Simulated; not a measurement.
# GaS (P6_3/mmc): G0W0 under other settings

Aim: change settings of a G0W0 run on GaS (P6_3/mmc) and see what moves.

Main program and level: unnamed code; G0W0 on PBE, plane waves, PAW; PAW set soft_1.

## (1) Starting point

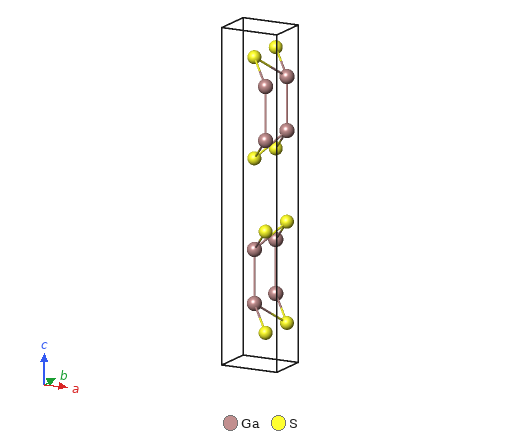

The starting structure, seen slightly off an axis (gallium pink, sulfur yellow). 1×2×1 cells are drawn.

The cell and positions come from the Crystallography Open Database and are kept as given unless a step says otherwise.

## (2) The base run: 6×6×2 mesh, 391 empty bands, screening to 100 eV, PAW set soft_1 files

Now the one-shot GW correction: screening in the RPA, then the self-energy of the levels asked for. This step takes PAW set soft_1 files.

File input.yaml:

```yaml
crystal:
  lattice:
    - [3.585, 0.0, 0.0]
    - [-1.7925, 3.1047010726, 0.0]
    - [0.0, 0.0, 15.5]
  atoms:
    - { symbol: Ga, position: [0.3333333333, 0.6666666667, 0.17] }
    - { symbol: Ga, position: [0.6666666667, 0.3333333333, 0.67] }
    - { symbol: Ga, position: [0.3333333333, 0.6666666667, 0.33] }
    - { symbol: Ga, position: [0.6666666667, 0.3333333333, 0.83] }
    - { symbol: S, position: [0.3333333333, 0.6666666667, 0.6] }
    - { symbol: S, position: [0.6666666667, 0.3333333333, 0.1] }
    - { symbol: S, position: [0.3333333333, 0.6666666667, 0.9] }
    - { symbol: S, position: [0.6666666667, 0.3333333333, 0.4] }
kpoints:
  mp_grid: { grid: [6, 6, 2] }
hamiltonian:
  xc: pbe
  pseudopotentials: { kind: paw, paw: { folder: soft_1 } }
scf:
  occupations: { method: fixed }
gw:
  n_empty_bands: 391
  ecut_chi: 100
  qp_bands: [v2, c2]
  qp_kpoints: band_edges
  screening: { model: contour_deformation }
```

Started as:

```
dft run input.yaml --threads 2 --pin off --max-ram 73728MiB --backend cuda --events-out ev --progress --plain --runs-dir out --devices 1 --max-vram 13GiB
```

Numbers of over 12 decimals in the logs are rounded to 6 here.

The log of the run:

```text
GPUs: using 1 of 1 available (devices: 1).
Engine: dft, x86_64-unknown-linux-gnu
Pseudopotentials: kind: paw
Pseudopotential: Ga, paw, valence charge 13, recommended cutoff 420 eV (normal), soft_1/Ga.paw
Pseudopotential: S, paw, valence charge 6, recommended cutoff 420 eV (normal), soft_1/S.paw
Functional definition: PBE
  parameter kappa = 0.804
  parameter beta = 0.066725
  exchange = pbe_x(kappa = kappa, mu = beta*pi^2/3)
  correlation = pbe_c(beta = beta)
device memory: the entry about to start is reckoned to put 1.8 GiB on a device that reports 66.1 GiB free (of which the cap on the GPU budget leaves the run 13.0 GiB)
GPU FFT provider: cuFFT
GPU libraries: cuBLAS 13.8.2, cuFFT 12.4.0, cuSOLVER 12.3.4
Crystal: 8 atoms, lattice volume = 172.520 Å³
Basis set: ecut = 420 eV, 3333 PW (Γ)
Bands: 46, of which v1, the nominal top of the filled ones, is band 38 counted from 1 (37 counted from 0)
Symmetry: 24 space group operations
Space group: P63/mmc (ITA 194), of the structure as read, at distance tolerance 5.6e-5 Å
k-points: 14 of 72
Non-local potential: Ga, projectors of the file, l = 0: 2, l = 1: 2, l = 2: 3, l = 3: 1
Non-local potential: S, projectors of the file, l = 0: 2, l = 1: 2, l = 2: 1
PAW form: soft (Blöchl's): semilocal exchange-correlation on the pseudo side does not see the compensation charge
PAW one-centre angular grid: Ga, 590 points (default); XC on 64 Gauss nodes
PAW one-centre angular grid: S, 110 points (default); XC on 64 Gauss nodes
Initial density: superposition of atomic densities (chi_scale 0.1, normalization cell, long waves kept (reshape's long-wave potential 0.58 eV rms))
Initial wavefunctions: pseudopotential atomic-orbital guess
GPU buffer pool allocated for 62208 grid points (all kernels)
GPU transforms: local potential and band sums: pruned to the plane-wave sphere, on 24×24×108
Functional: x = pbe(κ = 0.804, μ = 0.219515), c = pbe(β = 0.066725)
SCF iter   1: F=—  HF=-18747.583057 eV  |F-HF|=—  |Δ(HF+E_count)|=         —  Δρ=5.05e-2  dr2=9.63e0  ethr=3.10e-3  ⟨swp⟩=4.8  Hψ=2220  notcnv=0  defer=78
preconditioner: auto → Resta (q_TF=auto, 2.380 Å⁻¹)  ε∞=3.8  [insulator: Δε(μ)=1.269 eV  Ē_g=14.656 eV  n_scr=52 (ndim 8)  ℏωp=24.6 eV  f_vac=0.013  ε∞_Penn≈3.8]
SCF iter   2: F=—  HF=-18745.778314 eV  |F-HF|=—  |Δ(HF+E_count)|=    1.80e0  Δρ=2.39e-2  dr2=1.01e0  ethr=3.10e-3  ⟨swp⟩=4.0  Hψ=1514  notcnv=0  defer=61
SCF iter   3: F=—  HF=-18745.498433 eV  |F-HF|=—  |Δ(HF+E_count)|=   2.80e-1  Δρ=9.82e-3  dr2=1.65e-1  ethr=1.33e-3  ⟨swp⟩=3.3  Hψ=1210  notcnv=0  defer=80
SCF iter   4: F=—  HF=-18745.473169 eV  |F-HF|=—  |Δ(HF+E_count)|=   2.53e-2  Δρ=3.20e-3  dr2=1.42e-2  ethr=2.18e-4  ⟨swp⟩=2.9  Hψ=1176  notcnv=0  defer=84
[...]
E_xc         = -607.920049
  E_vxc        = -553.303019  (∫ρ·V_xc dr)
  E_paw        = -10400.658304  (= ΣΔE_a)
  E_vpaw       = -1667.388828  (= ΣTr[D̂ρ^β])
  E_aug_tail   = -0.000841  (compensation charges beyond the density's cutoff)
  E_ewald      = -5045.772784
  E_smearing   = -0.000000  (= −TS)
  E_closure    = -0.000000  (closes the sum)
  Σ components = -18745.475861   (vs F -18745.475861, Δ=0.00e0)
--- Band table (eV; the first three rows and the last of 14) ---
  k-point 0: bands = [... 34 lower, 4.9008, 4.9243, 4.9243, 6.3502, 7.9951, 8.6934, 9.1890, 9.3979, ... 4 higher]
  k-point 1: bands = [... 34 lower, 4.8943, 4.8943, 5.6242, 5.6242, 8.4352, 8.4352, 9.2753, 9.2753, ... 4 higher]
  k-point 2: bands = [... 34 lower, 4.4501, 4.5855, 5.2754, 6.1355, 9.0816, 9.3538, 9.4457, 9.7234, ... 4 higher]
  k-point 13: bands = [... 34 lower, 3.8014, 3.8014, 4.5164, 4.5164, 8.3502, 8.3502, 9.4121, 9.4121, ... 4 higher]
--- G₀W₀: contour deformation, 6 samples at zero and on the imaginary axis and 1 off it, 72 q-points, 391 empty bands' worth ---
  eigenvalues of the whole cell's RPA ε∞ on this k-mesh (on a slab, of 1 + 4πα/V) = 5.3252, 6.8243, 6.8243; static W/v taken at q = 0 is 0.150449
  bands read: the sum over 429 bands ends inside a degenerate multiplet in 7 slots, whose members it reads at an even weight; the widest, k=1: bands 429 to 432 (counted from 1) at 1/4 each
  gw.qp_kpoints: band_edges: 11 of 14 stored k-points solved, in 1 pass; an edge of the gap read off the rows below is read off those points alone
    valence top: of the k-points left out ik 9 came nearest to being solved in a further pass, in band 38 (counted from 1, as in the quasiparticle table): it holds the edge there only if its correction is more favourable than any solved in that band by at least 0.823 eV; those differ by 0.148 eV
    conduction bottom: of the k-points left out ik 10 came nearest to being solved in a further pass, in band 39 (counted from 1, as in the quasiparticle table): it holds the edge there only if its correction is more favourable than any solved in that band by at least 0.686 eV; those differ by 0.464 eV
    ik  band        ε_KS         Σx   Σc(E_QP)       V_xc       Z   E_QP_lin       E_QP  E_QP is
     0    37      4.9243   -19.2700     2.0751   -16.6139  0.7583     4.3386     4.3432  root
     0    38      6.3502   -17.5425     1.4550   -15.5188  0.7655     5.7780     5.7814  root
     0    39      7.9951   -10.4449    -3.7865   -14.7560  0.7898     8.5222     8.5196  root
     0    40      8.6934   -10.5413    -3.9678   -15.0855  0.7806     9.2737     9.2698  root
     1    37      5.6242   -16.7455     1.5072   -14.6348  0.7641     5.0158     5.0207  root
     1    38      5.6242   -16.7455     1.5072   -14.6348  0.7641     5.0158     5.0207  root
     1    39      8.4352   -10.8170    -3.7898   -15.1428  0.7831     8.9743     8.9712  root
     1    40      8.4352   -10.8170    -3.7898   -15.1428  0.7831     8.9743     8.9712  root
[...]
13    37      4.5164   -16.6470     1.8567   -14.0949  0.7606     3.8134     3.8210  root
    13    38      4.5164   -16.6470     1.8567   -14.0949  0.7606     3.8134     3.8210  root
    13    39      8.3502    -7.2154    -3.5318   -10.9153  0.7925     8.5187     8.5184  root
    13    40      8.3502    -7.2154    -3.5318   -10.9153  0.7925     8.5187     8.5184  root
[key lines of the parts left out:]
SCF converged after 9 iterations
Free energy (F): -18745.475861 eV
Fermi energy:    6.350155 eV
```

Run time: 55 s. Hardware: 1 × NVIDIA H100 80GB HBM3 (shared by 6 runs) with 2 threads of AMD EPYC 7R13 (Zen 3), shared host; peak memory 1.8 GiB.

Numbers from this step:

| Property | Result |
| --- | --- |
| bands summed | 429 |
| RPA ε∞ on this mesh (eigenvalues) | 5.325, 6.824, 6.824 |
| plane waves in the screening matrix | 367 |
| q-points in the mesh | 72 |
| G0W0 gap on the mesh | 2.348 eV |
| k of the valence top | 0, 0, 0 |
| k of the conduction bottom | 0, -0.5, 0 |
| starting gap on the mesh | 1.576 eV |
| Z at the valence top | 0.7655 |
| Z at the conduction bottom | 0.7945 |
| least direct G0W0 gap on the computed points | 2.738 eV |

The gap on the mesh goes from 1.58 eV to 2.35 eV, a correction of +0.77 eV. Between the two edge states, bare exchange in place of the xc potential would open the gap by 5.72 eV, and correlation takes back 4.95 eV.

## (3) Variant: guard bands

input.yaml, as its differences from that of step 2:

```diff
@@ -22,4 +22,4 @@
 gw:
-  n_empty_bands: 391
-  ecut_chi: 100
+  n_empty_bands: 280
+  ecut_chi: 80
   qp_bands: [v2, c2]
@@ -27 +27,2 @@
   screening: { model: contour_deformation }
+  n_guard_bands: 0
```

The log of the run:

```text
GPUs: using 1 of 1 available (devices: 1).
[...]
GPU FFT provider: cuFFT
GPU libraries: cuBLAS 13.8.2, cuFFT 12.4.0, cuSOLVER 12.3.4
Crystal: 8 atoms, lattice volume = 172.520 Å³
Basis set: ecut = 420 eV, 3333 PW (Γ)
Bands: 46, of which v1, the nominal top of the filled ones, is band 38 counted from 1 (37 counted from 0)
[... 1 set-up line as in the run before ...]
[...]
k-points: 14 of 72
[...]
GPU buffer pool allocated for 62208 grid points (all kernels)
[...]
SCF iter   1: F=—  HF=-18747.583057 eV  |F-HF|=—  |Δ(HF+E_count)|=         —  Δρ=5.05e-2  dr2=9.63e0  ethr=3.10e-3  ⟨swp⟩=4.8  Hψ=2220  notcnv=0  defer=78
[...]
SCF iter   9: F=-18745.475861 eV  HF=-18745.475861 eV  |F-HF|=6.92e-8  |Δ(HF+E_count)|=   1.26e-6  Δρ=3.68e-6  dr2=2.52e-8  ethr=1.32e-10  ⟨swp⟩=12.4  Hψ=3002  notcnv=0
SCF 1 converged in 9 iterations: F = -18745.475861 eV  dr2 = 2.52e-8
[...]
NSCF: frozen V_eff on 14 k-points
[...]
G₀W₀ screening: q 1/14
[... further progress lines ...]
SCF converged after 9 iterations
Free energy (F): -18745.475861 eV
[...]
Internal energy: -18745.475861 eV  (E = F + TS)
E sigma→0 (E₀):  -18745.475861 eV
Fermi energy:    6.350155 eV
[...]
--- Band table (eV; the first three rows and the last of 14) ---
  k-point 0: bands = [... 34 lower, 4.9008, 4.9243, 4.9243, 6.3502, 7.9951, 8.6934, 9.1890, 9.3979, ... 4 higher]
  k-point 1: bands = [... 34 lower, 4.8943, 4.8943, 5.6242, 5.6242, 8.4352, 8.4352, 9.2753, 9.2753, ... 4 higher]
  k-point 2: bands = [... 34 lower, 4.4501, 4.5855, 5.2754, 6.1355, 9.0816, 9.3538, 9.4457, 9.7234, ... 4 higher]
  k-point 13: bands = [... 34 lower, 3.8014, 3.8014, 4.5164, 4.5164, 8.3502, 8.3502, 9.4121, 9.4121, ... 4 higher]
[...]
0    37      4.9243   -19.2700     2.1890   -16.6139  0.7598     4.4542     4.4572  root
     0    38      6.3502   -17.5425     1.5654   -15.5188  0.7669     5.8896     5.8918  root
     0    39      7.9951   -10.4449    -3.6731   -14.7560  0.7907     8.6370     8.6330  root
     0    40      8.6934   -10.5413    -3.8537   -15.0855  0.7816     9.3897     9.3838  root
     1    37      5.6242   -16.7455     1.6064   -14.6348  0.7652     5.1166     5.1199  root
     1    38      5.6242   -16.7455     1.6064   -14.6348  0.7652     5.1166     5.1199  root
     1    39      8.4352   -10.8170    -3.6738   -15.1428  0.7841     9.0918     9.0872  root
     1    40      8.4352   -10.8170    -3.6738   -15.1428  0.7841     9.0918     9.0872  root
[...]
13    37      4.5164   -16.6470     1.9538   -14.0949  0.7613     3.9125     3.9181  root
    13    38      4.5164   -16.6470     1.9538   -14.0949  0.7613     3.9125     3.9181  root
    13    39      8.3502    -7.2154    -3.4803   -10.9153  0.7928     8.5705     8.5699  root
    13    40      8.3502    -7.2154    -3.4803   -10.9153  0.7928     8.5705     8.5699  root
```

Wall time 25 s (1 × NVIDIA H100 80GB HBM3 (shared by 6 runs) with 2 threads); peak memory 1.5 GiB.

The G0W0 gap on the mesh is 2.298 eV.

Against the base:

```csv
setting,base,variant
empty bands,391,280
screening cutoff (eV),100,80
n guard bands,-,0
```

```csv
quantity,variant,base
starting gap on the mesh,1.576,1.576
G0W0 gap on the mesh,2.298,2.348
least direct G0W0 gap on the computed points,2.741,2.738
Z at the valence top,0.767,0.766
Z at the conduction bottom,0.795,0.795
```

## (4) Outcome

| Property | Result |
| --- | --- |
| base | 2.35 eV, 55 s |
| guard bands | 2.30 eV, 25 s |

Guard bands: the gap moves by −0.05 eV and the time by a factor of 0.46. The variant differs from the base in empty bands, screening cutoff and n guard bands together, so the change can't be laid to one of them. All runs here use a coarse mesh and modest cutoffs; they test settings and are not final values. The many-body steps are scalar-relativistic: spin-orbit coupling is not in them.

[Paths, hosts, dates, memory and timing lines, banners, echoed tables and standing remarks are left out of the program output.]

[Logs are printed without paths, hosts, clocks, repeated set-up lines and the standing remarks that a program may print on its own settings, such as how far it seeks lower states.]

[Runs of the session that timed out or met a known fault of the program may be left out.]

[Cells called generated may have been cut or substituted from an entry of the Crystallography Open Database or the Materials Project.]

[Hosts, paths, dates, database ids (printed as entryN), source tags and the programs' standing remarks are cut or masked in the printed files.]
